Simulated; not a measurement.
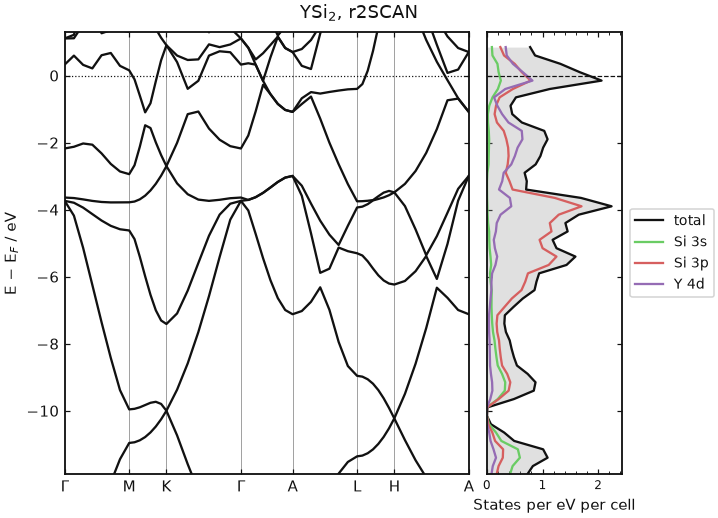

Source: calculation with the program.

Band structure and density of states. Energies are counted from the Fermi level. The path runs straight from each named point to the next. The partial curves are projected on Löwdin-orthogonalised atomic shells.

**Which Bravais lattice do the labels of the path belong to?**

A hexagonal (primitive) lattice: the path Γ–M–K–Γ–A–L–H–A runs through the special points of its Brillouin zone.

Input of the run:

```
crystal:
  lattice:
    - [3.796129, 0.0, 0.0]
    - [-1.898065, 3.287547, 0.0]
    - [0.0, 0.0, 4.103388]
  atoms:
    - { symbol: "Y", position: [0.0, 0.0, 0.0] }
    - { symbol: Si, position: [0.3333, 0.6667, 0.5] }
    - { symbol: Si, position: [0.6666, 0.3333, 0.5] }
  symmetry: { tolerance: 0.0003 }
kpoints:
  mp_grid: { grid: [8, 8, 6], shift: [0, 0, 0] }
  band_path:
    path:
      - [0.0, 0.0, 0.0]
      - [0.49999984, 2.2e-07, 0.0]
      - [0.33333322, 0.33333366, 0.0]
      - [0.0, 0.0, 0.0]
      - [0.0, 0.0, 0.5]
      - [0.49999984, 2.2e-07, 0.5]
      - [0.33333322, 0.33333366, 0.5]
      - [0.0, 0.0, 0.5]
    npoints: 7
magnetization:
  spin_polarized: false
scf:
  occupations: { method: cold, width: 0.061 }
  lower_state_search: "off"
  max_iter: 200
hamiltonian:
  pseudopotentials: { kind: paw }
  xc: r2scan
basis:
  ecutwfc: 500
  fft_grid_basis: typed
output:
  forces: true
  stress: true
  eigenvalues: true
  bader: true
  populations: true
  elf: true
  write_potential: true
  volumetric_format: npy
  dos:
    e_range: [-12, 8]
    de: 0.05
    projected: { site_lists: { Si: [Si], "Y": ["Y"] } }
checkpoint:
  read: saved_state
```

**Is there a gap at the Fermi level?**

A metal: 2 bands cross the Fermi level along this path.

**What carries the states at the Fermi level?**

By projected weight, the states within 0.3 eV of the Fermi level are Y 4d (45 %), Si 3p (40 %) and Si 3s (15 %).

The cell is at 16 GPa in this functional.

Cost: the run behind this (3 atoms in its input) took 77 s on one thread (processor not recorded). The program was a development build.
